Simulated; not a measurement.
Run report: Cs$_{5}$H$_{6}$ (charge −1), single-point calculation

The run: single-point calculation of Cs$_{5}$H$_{6}$, charge −1, multiplicity 3. Method and program: UKS PBE0-D4/def2-TZVPD.

The geometry comes from this level: PBE0-D4/def2-SVPD.

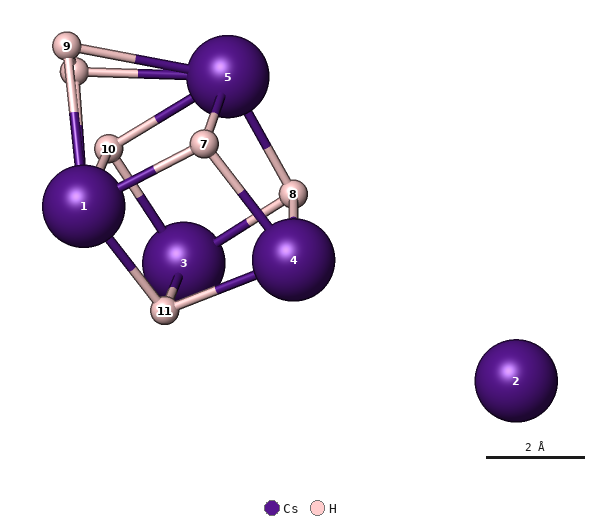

Figure 1. The structure (ball-and-stick view, seen at a tilt; atoms are numbered from 1 in the order of the input). Sticks mark near contacts. Bond lengths as drawn: Cs–H 2.86 to 3.45 Å and H–H 0.78 Å.

**Input file**
```yaml
crystal:
  periodic: [false, false, false]
  atoms:
    - {symbol: Cs, position_ang: [-0.410366, 2.169084, -1.380277]}
    - {symbol: Cs, position_ang: [1.106885, 0.679989, 8.422126]}
    - {symbol: Cs, position_ang: [-2.789143, -1.346243, -0.418871]}
    - {symbol: Cs, position_ang: [0.061695, 0.224062, 2.579420]}
    - {symbol: Cs, position_ang: [1.492760, -1.729028, -1.127388]}
    - {symbol: H, position_ang: [0.817483, 0.212534, -3.518505]}
    - {symbol: H, position_ang: [1.681008, 0.865827, 0.079485]}
    - {symbol: H, position_ang: [-0.437030, -2.278897, 0.924455]}
    - {symbol: H, position_ang: [1.490008, 0.538454, -3.731332]}
    - {symbol: H, position_ang: [-0.874937, -0.550717, -2.537363]}
    - {symbol: H, position_ang: [-2.138353, 1.214947, 0.708261]}
basis:
  gaussian: {orbitals: def2-TZVPD}
total_charge: -1
magnetization: {spin_polarized: true, initial_magnetization: 2}
hamiltonian: {xc: pbe0, dispersion: d4}
scf: {omitted_lower_state_checks: [starts]}
output: {orbitals: {seedname: orbitals}}
```

Run on 4 threads of Arm Neoverse V2, 23 GiB of memory available, shared host.

Command:
```bash
dft run in.yaml --threads 4 --pin off --events-out ev --progress --plain --max-ram 3916MiB
```

**Output**
```
Functional definition: PBE0
  name "PBE0"
  cite "Adamo & Barone, J. Chem. Phys. 110, 6158 (1999) doi:10.1063/1.478522"
  cite "Perdew, Burke & Ernzerhof, Phys. Rev. Lett. 77, 3865 (1996) doi:10.1103/PhysRevLett.77.3865"
  parent pbe
  parameter a = 0.25
  parameter kappa = 0.804
  parameter beta = 0.06672455060314922
  exchange = (1 - a)*pbe_x(kappa = kappa, mu = beta*pi^2/3) + a*exact_x
  correlation = pbe_c(beta = beta)
these checks for a lower state are left out or cut short: starts
1851 factors; their error is unknown
mean field evaluation 1: about -2833.6414 eV, gradient 1.9e1 eV
mean field evaluation 2: about -2815.2348 eV, gradient 3.9e1 eV
mean field evaluation 4: about -2837.6149 eV, gradient 4.3e0 eV
mean field evaluation 8: about -2837.8545 eV, gradient 1.8e-1 eV
mean field evaluation 16: about -2837.8556 eV, gradient 5.3e-3 eV
mean field evaluation 32: about -2837.8557 eV, gradient 6.4e-5 eV
mean field -2837.85565794 eV, -104.2892718615 hartree, gradient 5.3e-6 eV, S^2 2.000109; 0 other end points of the search recorded, 0 dependent functions left out
reference -2837.85574852 eV, -104.2892751902 hartree; 27, 25 occupied and 187, 189 virtual orbitals, 1851 factors
Total energy: -2838.69644893 eV, -104.3201703607 hartree
Checks for a lower state left out: starts
```

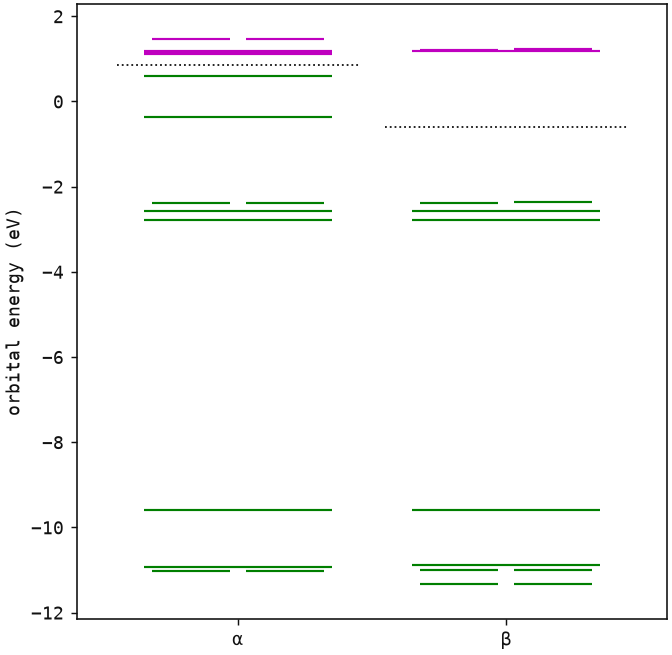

Figure 2. Orbital energies near the frontier for α and β spins; the dotted line parts filled from empty levels, and levels within 0.02 eV of each other stand side by side. α: highest filled 0.59 eV, lowest empty 1.11 eV, 0.52 eV apart; β: highest filled −2.37 eV, lowest empty 1.18 eV, 3.55 eV apart.

**Key numbers**

- outcome: converged
- total energy: −2838.6964 eV
- mean-field energy: −2837.8557 eV
- dispersion energy: −0.8407 eV
- ⟨S²⟩: 2.000
- SCF solution under orbital rotations: stable
- HOMO (either spin): 0.59 eV
- LUMO (either spin): 1.11 eV
- wall time: 40 s (CPU time 2.6 min)
- peak memory: 1.3 GiB

The highest filled orbital lies above zero: either the extra electron isn't bound at this level, or the self-interaction error of the functional lifts the level.
